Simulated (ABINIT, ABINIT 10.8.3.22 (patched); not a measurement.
# How slowly RPA converges: AlP (F-43m)

How does the RPA correlation energy of AlP (F-43m) approach its basis limit?

Program: ABINIT 10.8.3.22 (patched build). Level of theory: PBE and many-body steps on it, plane waves. Results are calculated unless marked as measured.

The database entry behind the starting cell differs from later determinations by our own check (0.1 to 0.3 % short, probably kX units), so it need not match the best structure at ambient conditions.

### 1. The starting structure

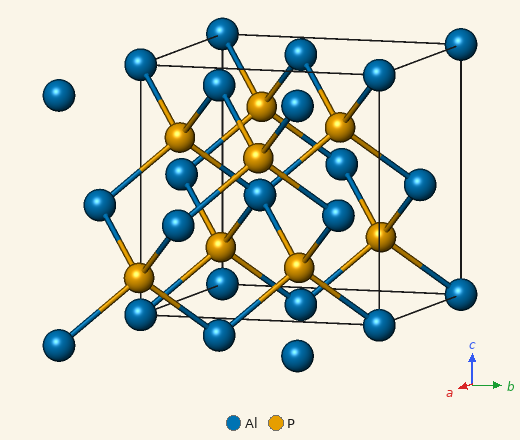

The cell as given, slightly off an axis (aluminium blue, phosphorus orange). 2×1×1 cells are drawn. This picture shows the conventional cell, with its axes. Bonds to atoms that aren't drawn are left out. Some periodic images of atoms are drawn too.

As a file:

```cif
data_structure
_symmetry_space_group_name_H-M 'F-43m'
_symmetry_Int_Tables_number 216
_cell_length_a 5.4510
_cell_length_b 5.4510
_cell_length_c 5.4510
_cell_angle_alpha 90.000
_cell_angle_beta 90.000
_cell_angle_gamma 90.000
_cell_volume 161.97
loop_
_atom_site_label
_atom_site_type_symbol
_atom_site_symmetry_multiplicity
_atom_site_Wyckoff_symbol
_atom_site_fract_x
_atom_site_fract_y
_atom_site_fract_z
_atom_site_occupancy
Al1 Al 4 a 0.00000 0.00000 0.00000 1
P1 P 4 d 0.25000 0.25000 0.75000 1
```

The cell and positions come from the Crystallography Open Database and are kept as given unless a step says otherwise.

### 2. Empty states on the mesh, 4×4×4 mesh, 403 bands

This step: ABINIT 10.8.3.22 (patched build); DFT, PBE, plane waves, norm-conserving pseudopotentials.

The sums over transitions need many empty states on a uniform mesh; this step solves for them.

run.abi

```
acell 3*1.0 Angstrom
rprim 
  -0.000000000000 2.725500000000 2.725500000000
  2.725500000000 -0.000000000000 2.725500000000
  2.725500000000 2.725500000000 -0.000000000000
ntypat 2
znucl 13 15
natom 2
typat 1 2
xred 
  0.000000000000 0.000000000000 0.000000000000
  0.250000000000 0.250000000000 0.250000000000
pp_dirpath "pseudos"
pseudos "Al.upf, P.upf"
ecut 18
ngkpt 4 4 4
nshiftk 1
shiftk 0 0 0
kptopt 1
chksymbreak 0
iscf -2
irdden 1
istwfk *1
nband 403
nbdbuf 36
tolwfr 1e-09
nstep 60
prtvol 0
indata_prefix "in"
outdata_prefix "out"
tmpdata_prefix "tmp"
```

Command:

```sh
> abinit run.abi > log
```

Numbers of over 12 decimals in the logs are rounded to 6 here.

The program printed:

```text
.Version 10.8.3.22 of ABINIT. v10.8.2 released Aug 2026.

 Symmetries : space group F-4 3 m (#216); Bravais cF (face-center cubic)
[... echo of the input left out ...]
== DATASET  1 ==================================================================
-   mpi_nproc: 1, omp_nthreads: -1 (-1 if OMP is not activated)

--- !DatasetInfo
iteration_state: {dtset: 1, }
dimensions: {natom: 2, nkpt: 8, mband: 403, nsppol: 1, nspinor: 1, nspden: 1, mpw: 1008, }
cutoff_energies: {ecut:  18.0, pawecutdg:  -1.0, }
electrons: {nelect:   8.00000000E+00, charge:   0.00000000E+00, occopt:   1.00000000E+00, tsmear:   1.00000000E-02, }

 Real(R)+Recip(G) space primitive vectors, cartesian coordinates (Bohr,Bohr^-1):
 R(1)=  0.0000000  5.1504486  5.1504486  G(1)= -0.0970789  0.0970789  0.0970789
 R(2)=  5.1504486  0.0000000  5.1504486  G(2)=  0.0970789 -0.0970789  0.0970789
 R(3)=  5.1504486  5.1504486  0.0000000  G(3)=  0.0970789  0.0970789 -0.0970789
 Unit cell volume ucvol=  2.7325314E+02 bohr^3
 Angles (23,13,12)=  6.00000000E+01  6.00000000E+01  6.00000000E+01 degrees

 getcut: wavevector=  0.0000  0.0000  0.0000  ngfft=  30  30  30
         ecut(hartree)=     18.000   => boxcut(ratio)=   2.15895

--- Pseudopotential description ------------------------------------------------
- Al Generated using ONCVPSP code by D. R. Hamann
- 13.00000   3.00000  171031                  znucl, zion, pspdat
12 -101130 2 -1 1876                          pspcod,pspxc,lmax,lloc,mmax
     nproj     2     2     2
  pspatm : epsatm=    4.08140545
         --- l  ekb(1:nproj) -->
             0    5.126667    0.728291
             1    7.287548    0.832437
             2   -2.770497   -0.637722
 pspatm: atomic psp has been read  and splines computed

- P Generated using ONCVPSP code by D. R. Hamann
- 15.00000   5.00000  171031                  znucl, zion, pspdat
12 -101130 2 -1 1298                          pspcod,pspxc,lmax,lloc,mmax
     nproj     2     2     2
  pspatm : epsatm=    8.05910421
         --- l  ekb(1:nproj) -->
[...]
pspatm: atomic psp has been read  and splines computed

--------------------------------------------------------------------------------

================================================================================
 prteigrs : about to open file out_EIG
 Non-SCF case, kpt    1 (  0.00000  0.00000  0.00000), residuals and eigenvalues=
  4.06E-11  3.66E-11  4.38E-11  5.69E-11  6.95E-11  2.48E-10  2.54E-10  4.09E-10
  1.49E-11  4.65E-10  1.46E-11  1.57E-10  1.50E-10  2.96E-10  6.70E-10  2.30E-11
  2.92E-11  2.70E-11  4.17E-11  4.65E-11  3.25E-11  7.02E-10  8.86E-10  2.70E-10
[...]
-2.8161E-01  1.4241E-01  1.4241E-01  1.4241E-01  2.6461E-01  3.1015E-01
  3.1015E-01  3.1015E-01  4.6655E-01  4.6655E-01  5.2201E-01  5.9398E-01
  5.9398E-01  5.9398E-01  7.4059E-01  1.0182E+00  1.0182E+00  1.0182E+00
[...]
9.4076E+00  9.4078E+00  9.4085E+00  9.4088E+00  9.4098E+00  9.4104E+00
  9.4109E+00  9.4110E+00  9.4114E+00  9.4850E+00  9.4890E+00  9.4935E+00
  9.4979E+00
 prteigrs : prtvol=0 or 1, do not print more k-points.

--- !ResultsGS
iteration_state: {dtset: 1, }
comment   : Summary of ground state results
lattice_vectors:
- [ -0.0000000,   5.1504486,   5.1504486, ]
- [  5.1504486,  -0.0000000,   5.1504486, ]
- [  5.1504486,   5.1504486,  -0.0000000, ]
lattice_lengths: [   7.28383,    7.28383,    7.28383, ]
lattice_angles: [ 60.000,  60.000,  60.000, ] # degrees, (23, 13, 12)
lattice_volume:   2.7325314E+02
convergence: {deltae:  0.000E+00, res2:  0.000E+00, residm:  9.990E-10, diffor:  0.000E+00, }
etotal    :  -9.28807401E+00
entropy   :   0.00000000E+00
fermie    :   1.42408811E-01
cartesian_stress_tensor: null
pressure_GPa: null
xred      :
- [  0.0000E+00,   0.0000E+00,   0.0000E+00, Al]
- [  2.5000E-01,   2.5000E-01,   2.5000E-01,  P]
cartesian_forces: null
force_length_stats: {min: null, max: null, mean: null, }

 Integrated electronic density in atomic spheres:
 ------------------------------------------------
 Atom  Sphere_radius  Integrated_density
[...]
================================================================================

 ----iterations are completed or convergence reached----

 Mean square residual over all n,k,spin=   27.761E-11; max=  99.903E-11
 reduced coordinates (array xred) for    2 atoms
[...]
0.250000000000      0.250000000000      0.250000000000

 cartesian coordinates (angstrom) at end:
    1      0.000000     0.000000     0.000000
    2      1.362750     1.362750     1.362750
 length scales=  1.889726125908  1.889726125908  1.889726125908 bohr
              =  1.000000000000  1.000000000000  1.000000000000 angstroms
 prteigrs : about to open file out_EIG
 Eigenvalues (hartree) for nkpt=   8  k points:
 kpt#   1, nband=403, wtk=  0.01563, kpt=  0.0000  0.0000  0.0000 (reduced coord)
[...]
9.24364    9.24364    9.24364    9.39998    9.40020    9.40746    9.40755    9.40785
   9.40854    9.40877    9.40981    9.41038    9.41091    9.41104    9.41141    9.48498
   9.48905    9.49350    9.49786
 prteigrs : prtvol=0 or 1, do not print more k-points.

== END DATASET(S) ==============================================================
================================================================================

 -outvars: echo values of variables after computation  --------
            nband         403
             nkpt           8
          spgroup         216
 [... the other variables as echoed above ...]

 Calculation completed.
```

The job ended after 2.6 min (1 MPI rank of Intel Xeon 6975P-C (Granite Rapids), shared host; peak memory 0.11 GiB).

This step gave:

* gap: 1.564 eV
* k of the valence top: 0, 0, 0
* k of the conduction bottom: 0.5, 0.5, 0
* least direct gap: 3.325 eV
* k points computed: 8
* lowest point of the top converged band, above the valence top: 235.0601 eV

On this mesh the gap is 1.564 eV.

The density comes from a self-consistent run that is not shown.

### 3. RPA energy: 4×4×4 mesh, 63 bands, screening to 89.8 eV

The RPA dielectric matrix is built and inverted for each q.

This step: RPA screening on PBE, plane waves, norm-conserving pseudopotentials.

run.abi, as its differences from that of step 2:

```diff
@@ -20,10 +20,15 @@
 chksymbreak 0
-iscf -2
-irdden 1
 istwfk *1
-nband 403
-nbdbuf 36
-tolwfr 1e-09
-nstep 60
-prtvol 0
+occopt 1
+irdwfk 1
+optdriver 3
+nband 63
+ecuteps 3.3
+inclvkb 2
+awtr 1
+symchi 1
+gwcalctyp 1
+nfreqre 0
+nfreqim 8
+gwrpacorr 1
 indata_prefix "in"
```

Command:

```sh
> abinit run.abi > log
```

The program printed:

```text
.Version 10.8.3.22 of ABINIT. v10.8.2 released Aug 2026.

 Symmetries : space group F-4 3 m (#216); Bravais cF (face-center cubic)
[... echo of the input left out ...]
== DATASET  1 ==================================================================
-   mpi_nproc: 1, omp_nthreads: -1 (-1 if OMP is not activated)

--- !DatasetInfo
iteration_state: {dtset: 1, }
dimensions: {natom: 2, nkpt: 8, mband: 63, nsppol: 1, nspinor: 1, nspden: 1, mpw: 1008, }
cutoff_energies: {ecut:  18.0, pawecutdg:  -1.0, }
electrons: {nelect:   8.00000000E+00, charge:   0.00000000E+00, occopt:   1.00000000E+00, tsmear:   1.00000000E-02, }

 SCREENING: Calculation of the susceptibility and dielectric matrices

 Based on a program developped by R.W. Godby, V. Olevano, G. Onida, and L. Reining.
 Incorporated in ABINIT by V. Olevano, G.-M. Rignanese, and M. Torrent.
.Using double precision arithmetic ; gwpc =  8

[... cell and pseudopotentials left out ...]
--------------------------------------------------------------------------------

 ==== K-mesh for the wavefunctions ====
 Number of points in the irreducible wedge :     8
[... list of points left out ...]
 Together with 24 symmetry operations and time-reversal symmetry
 yields    64 points in the full Brillouin Zone.

 ==== Q-mesh for the screening function ====
 Number of points in the irreducible wedge :     8
[... list of points left out ...]
 Together with 24 symmetry operations and time-reversal symmetry
 yields    64 points in the full Brillouin Zone.

 setmesh: FFT mesh size selected  =    20x   20x   20
          total number of points  =         8000

 vcoul_init : cutoff-mode = AUXILIARY_FUNCTION
 q-points for optical limit:   1
     1)      0.000010    0.000020    0.000030

- screening: taking advantage of time-reversal symmetry
- Maximum band index for partially occupied states nbvw = 4
- Remaining bands to be divided among processors   nbcw = 59
- Number of bands treated by each node ~59

 Number of electrons calculated from density =    8.0000; Expected =    8.0000
 average of density, n =  0.029277
 r_s =    2.0128
 omega_plasma =   16.5051 [eV]

 calculating chi0 at frequencies [eV] :
  1    0.000000E+00    0.000000E+00
  2    0.000000E+00    1.343289E+03
  3    0.000000E+00    2.404413E+02
[...]
8    0.000000E+00    3.079585E+00
  9    0.000000E+00    5.512287E-01

--------------------------------------------------------------------------------
  q-point number  1        q = ( 0.000000, 0.000000, 0.000000) [r.l.u.]
--------------------------------------------------------------------------------
[... chi0 elements left out ...]
  [... further frequencies ...]

 For q-point:  0.000010 0.000020 0.000030
  dielectric constant =  10.6951
  dielectric constant without local fields =  12.1739

  Average fulfillment of the sum rule on Im[epsilon] for q-point    1 :     82.43  [%]
[... wings left out ...]
  q-point number  2        q = ( 0.250000, 0.000000, 0.000000) [r.l.u.]
--------------------------------------------------------------------------------
[... chi0 elements left out ...]
  [... further frequencies ...]

  Average fulfillment of the sum rule on Im[epsilon] for q-point    2 :     88.69  [%]

 [... 6 further q-points ...]
```

It took 11 s on 1 MPI rank; peak memory 0.13 GiB.

This step gave:

| Item | Value |
| --- | --- |
| ε∞ with local fields, on this mesh, along the program's q direction | 10.70 |
| the same without local fields | 12.17 |
| plasma frequency | 16.51 eV |
| plane waves in the screening matrix | 65 |
| RPA correlation energy | -9.864 eV |

Local fields lower ε∞ by 12 %. On a Γ-centred mesh this coarse the value itself is usually too large, while a short band sum pulls it down.

### 4. RPA energy: 4×4×4 mesh, 132 bands, screening to 149.7 eV

run.abi, as its differences from that of step 3:

```diff
@@ -24,4 +24,4 @@
 optdriver 3
-nband 63
-ecuteps 3.3
+nband 132
+ecuteps 5.5
 inclvkb 2
```

Command:

```sh
> abinit run.abi > log
```

The program printed:

```text
.Version 10.8.3.22 of ABINIT. v10.8.2 released Aug 2026.

 Symmetries : space group F-4 3 m (#216); Bravais cF (face-center cubic)
[... echo of the input left out ...]
== DATASET  1 ==================================================================
-   mpi_nproc: 1, omp_nthreads: -1 (-1 if OMP is not activated)

--- !DatasetInfo
iteration_state: {dtset: 1, }
dimensions: {natom: 2, nkpt: 8, mband: 132, nsppol: 1, nspinor: 1, nspden: 1, mpw: 1008, }
cutoff_energies: {ecut:  18.0, pawecutdg:  -1.0, }
electrons: {nelect:   8.00000000E+00, charge:   0.00000000E+00, occopt:   1.00000000E+00, tsmear:   1.00000000E-02, }

 SCREENING: Calculation of the susceptibility and dielectric matrices

 Based on a program developped by R.W. Godby, V. Olevano, G. Onida, and L. Reining.
 Incorporated in ABINIT by V. Olevano, G.-M. Rignanese, and M. Torrent.
.Using double precision arithmetic ; gwpc =  8

[... cell and pseudopotentials left out ...]
--------------------------------------------------------------------------------

 ==== K-mesh for the wavefunctions ====
 Number of points in the irreducible wedge :     8
[...]
- Number of bands treated by each node ~128

 Number of electrons calculated from density =    8.0000; Expected =    8.0000
 average of density, n =  0.029277
 r_s =    2.0128
 omega_plasma =   16.5051 [eV]

 calculating chi0 at frequencies [eV] :
  1    0.000000E+00    0.000000E+00
  2    0.000000E+00    1.343289E+03
  3    0.000000E+00    2.404413E+02
[...]
8    0.000000E+00    3.079585E+00
  9    0.000000E+00    5.512287E-01

--------------------------------------------------------------------------------
  q-point number  1        q = ( 0.000000, 0.000000, 0.000000) [r.l.u.]
--------------------------------------------------------------------------------
[... chi0 elements left out ...]
  [... further frequencies ...]

 For q-point:  0.000010 0.000020 0.000030
  dielectric constant =  10.6885
  dielectric constant without local fields =  12.1746

  Average fulfillment of the sum rule on Im[epsilon] for q-point    1 :     90.93  [%]
[... wings left out ...]
  q-point number  2        q = ( 0.250000, 0.000000, 0.000000) [r.l.u.]
--------------------------------------------------------------------------------
[... chi0 elements left out ...]
  [... further frequencies ...]

  Average fulfillment of the sum rule on Im[epsilon] for q-point    2 :     92.73  [%]

 [... 6 further q-points ...]
```

Elapsed: 49 s, on 1 MPI rank; peak memory 0.3 GiB.

Numbers from this step:

* ε∞ with local fields, on this mesh, along the program's q direction: 10.69
* the same without local fields: 12.17
* plasma frequency: 16.51 eV
* plane waves in the screening matrix: 169
* RPA correlation energy: -11.19 eV

### 5. RPA energy: 4×4×4 mesh, 240 bands, screening to 225.9 eV

run.abi, as its differences from that of step 4:

```diff
@@ -24,4 +24,4 @@
 optdriver 3
-nband 132
-ecuteps 5.5
+nband 240
+ecuteps 8.3
 inclvkb 2
```

Command:

```sh
> abinit run.abi > log
```

The program printed:

```text
.Version 10.8.3.22 of ABINIT. v10.8.2 released Aug 2026.

 Symmetries : space group F-4 3 m (#216); Bravais cF (face-center cubic)
[... echo of the input left out ...]
== DATASET  1 ==================================================================
-   mpi_nproc: 1, omp_nthreads: -1 (-1 if OMP is not activated)

--- !DatasetInfo
iteration_state: {dtset: 1, }
dimensions: {natom: 2, nkpt: 8, mband: 240, nsppol: 1, nspinor: 1, nspden: 1, mpw: 1008, }
cutoff_energies: {ecut:  18.0, pawecutdg:  -1.0, }
[...]
[... chi0 elements left out ...]
  [... further frequencies ...]

 For q-point:  0.000010 0.000020 0.000030
  dielectric constant =  10.6884
  dielectric constant without local fields =  12.1748

  Average fulfillment of the sum rule on Im[epsilon] for q-point    1 :     94.08  [%]
[... wings left out ...]
  q-point number  2        q = ( 0.250000, 0.000000, 0.000000) [r.l.u.]
--------------------------------------------------------------------------------
[... chi0 elements left out ...]
  [... further frequencies ...]

  Average fulfillment of the sum rule on Im[epsilon] for q-point    2 :     94.61  [%]

 [... 6 further q-points ...]
```

It took 2.6 min on 1 MPI rank; peak memory 0.51 GiB.

Numbers from this step:

| Quantity | Value |
| --- | --- |
| ε∞ with local fields, on this mesh, along the program's q direction | 10.69 |
| the same without local fields | 12.17 |
| plasma frequency | 16.51 eV |
| plane waves in the screening matrix | 331 |
| RPA correlation energy | -11.65 eV |

### 6. RPA energy: 4×4×4 mesh, 367 bands, screening to 299.3 eV

run.abi, as its differences from that of step 5:

```diff
@@ -24,4 +24,4 @@
 optdriver 3
-nband 240
-ecuteps 8.3
+nband 367
+ecuteps 11
 inclvkb 2
```

Command:

```sh
> abinit run.abi > log
```

The program printed:

```text
.Version 10.8.3.22 of ABINIT. v10.8.2 released Aug 2026.

 Symmetries : space group F-4 3 m (#216); Bravais cF (face-center cubic)
[... echo of the input left out ...]
== DATASET  1 ==================================================================
-   mpi_nproc: 1, omp_nthreads: -1 (-1 if OMP is not activated)

--- !DatasetInfo
iteration_state: {dtset: 1, }
dimensions: {natom: 2, nkpt: 8, mband: 367, nsppol: 1, nspinor: 1, nspden: 1, mpw: 1008, }
cutoff_energies: {ecut:  18.0, pawecutdg:  -1.0, }
[...]
[... chi0 elements left out ...]
  [... further frequencies ...]

 For q-point:  0.000010 0.000020 0.000030
  dielectric constant =  10.6883
  dielectric constant without local fields =  12.1748

  Average fulfillment of the sum rule on Im[epsilon] for q-point    1 :     95.07  [%]
[... wings left out ...]
  q-point number  2        q = ( 0.250000, 0.000000, 0.000000) [r.l.u.]
--------------------------------------------------------------------------------
[... chi0 elements left out ...]
  [... further frequencies ...]

  Average fulfillment of the sum rule on Im[epsilon] for q-point    2 :     95.14  [%]

 [... 6 further q-points ...]
```

It took 19 min on 1 MPI rank; peak memory 0.85 GiB.

This step gave:

| Property | Result |
| --- | --- |
| ε∞ with local fields, on this mesh, along the program's q direction | 10.69 |
| the same without local fields | 12.17 |
| plasma frequency | 16.51 eV |
| plane waves in the screening matrix | 531 |
| RPA correlation energy | -11.82 eV |

### 7. RPA energy: 4×4×4 mesh, 132 bands, screening to 136.1 eV, 4 frequencies

run.abi, as its differences from that of step 6:

```diff
@@ -24,4 +24,4 @@
 optdriver 3
-nband 367
-ecuteps 11
+nband 132
+ecuteps 5
 inclvkb 2
@@ -31,3 +31,3 @@
 nfreqre 0
-nfreqim 8
+nfreqim 4
 gwrpacorr 1
```

Command:

```sh
> abinit run.abi > log
```

The program printed:

```text
.Version 10.8.3.22 of ABINIT. v10.8.2 released Aug 2026.

 Symmetries : space group F-4 3 m (#216); Bravais cF (face-center cubic)
[... echo of the input left out ...]
== DATASET  1 ==================================================================
-   mpi_nproc: 1, omp_nthreads: -1 (-1 if OMP is not activated)

--- !DatasetInfo
iteration_state: {dtset: 1, }
dimensions: {natom: 2, nkpt: 8, mband: 132, nsppol: 1, nspinor: 1, nspden: 1, mpw: 1008, }
cutoff_energies: {ecut:  18.0, pawecutdg:  -1.0, }
[...]
[... chi0 elements left out ...]
  [... further frequencies ...]

 For q-point:  0.000010 0.000020 0.000030
  dielectric constant =  10.6888
  dielectric constant without local fields =  12.1746

  Average fulfillment of the sum rule on Im[epsilon] for q-point    1 :     91.28  [%]
[... wings left out ...]
  q-point number  2        q = ( 0.250000, 0.000000, 0.000000) [r.l.u.]
--------------------------------------------------------------------------------
[... chi0 elements left out ...]
  [... further frequencies ...]

  Average fulfillment of the sum rule on Im[epsilon] for q-point    2 :     92.85  [%]

 [... 6 further q-points ...]
```

Run time: 25 s. Hardware: 1 MPI rank; peak memory 0.3 GiB.

Numbers from this step:

```yaml
eps_infinity_with_local_fields_on_this_mesh_along_the_program_s_q_direction: 10.69
the_same_without_local_fields: 12.17
plasma_frequency: 16.51 eV
plane_waves_in_the_screening_matrix: 137
rpa_correlation_energy: -11.07 eV
```

### 8. The rungs together

Times are wall times on 1 MPI rank of Intel Xeon 6975P-C (Granite Rapids), shared host, good to a factor of about two.

| bands | cutoff (eV) | plane waves | frequencies | E_c (eV/atom) | time |
| --- | --- | --- | --- | --- | --- |
| 63 | 89.8 | 65 | 8 | -4.932 | 11 s |
| 132 | 149.7 | 169 | 8 | -5.593 | 49 s |
| 240 | 225.9 | 331 | 8 | -5.824 | 2.6 min |
| 367 | 299.3 | 531 | 8 | -5.912 | 19 min |
| 132 | 136.1 | 137 | 4 | -5.535 | 25 s |

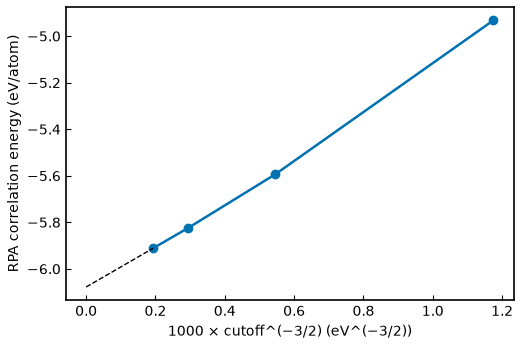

Correlation energy against the cutoff to the power −3/2; dashed, the line to the limit.

### 9. Results

```json
{
  "4×4×4 mesh, 63 bands, screening to 89.8 eV": "-4.932 eV/atom",
  "4×4×4 mesh, 132 bands, screening to 149.7 eV": "-5.593 eV/atom",
  "4×4×4 mesh, 240 bands, screening to 225.9 eV": "-5.824 eV/atom",
  "4×4×4 mesh, 367 bands, screening to 299.3 eV": "-5.912 eV/atom",
  "limit by the two highest rungs": "-6.08 eV/atom"
}
```

In words: Rows off the diagonal of bands and cutoff are checks and stay out of the ladder. The energy is still falling: −0.087 eV/atom over the last rung. A line in cutoff^(−3/2) puts the limit near -6.08 eV/atom, 3 % beyond the top rung; the pair below gives -6.09, so the estimate is rough. The value holds the valence electrons of these pseudopotentials alone, on one mesh; differences between structures converge far faster than the total.

[Paths, hosts, dates, memory and timing lines, banners, echoed tables and standing remarks are left out of the program output.]

[Logs are printed without paths, hosts, clocks, repeated set-up lines and the standing remarks that a program may print on its own settings, such as how far it seeks lower states.]

[Runs of the session that timed out or met a known fault of the program may be left out.]

[Hosts, paths, dates, database ids (printed as entryN), source tags and the programs' standing remarks are cut or masked in the printed files.]

[G0W0 gaps are taken among the corrected bands and points alone; a level outside them can change the order at an edge.]

[Where the unnamed code stands beside ABINIT at settings called matched, ABINIT's density can come from a denser mesh and the files from another edition; pairs whose starting gaps differed by over 0.03 eV were left out, so agreement reads better than it is.]
